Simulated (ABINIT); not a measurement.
# Electron bands of ZrO₂

ZrO₂ in the cubic space group Fm3̄m, a = 5.070 Å. The plot shows bands computed with LDA in ABINIT (a plane-wave cutoff of 980 eV). Dots are the computed points. Zero is the top of the valence band.

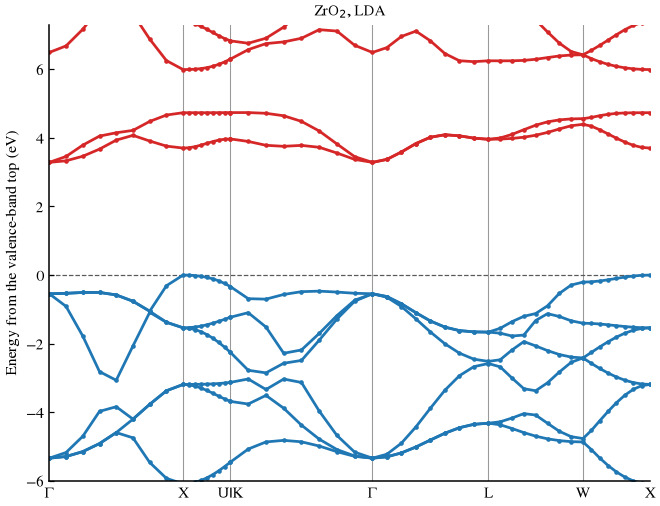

Along this path the valence-band top lies at X and the conduction-band bottom at Γ. That makes an indirect gap of 3.29 eV. Vertical transitions start at 3.70 eV, at X. LDA as a rule gives too small a gap, so the measured one is probably larger.

Wall times in the study that this comes from, which may hold more runs than are used here (ABINIT, LDA, ZrO2, 3 atoms, cutoff 36 Ha), all on 4 MPI ranks of Arm Neoverse V1, shared host:

| run | k-mesh | wall time |
| --- | --- | --- |
| SCF | 8×8×8 | 16 s |
| bands | – | 11 s |

Each time is that of one step. Some steps read the files of earlier runs, which need not all be listed here.
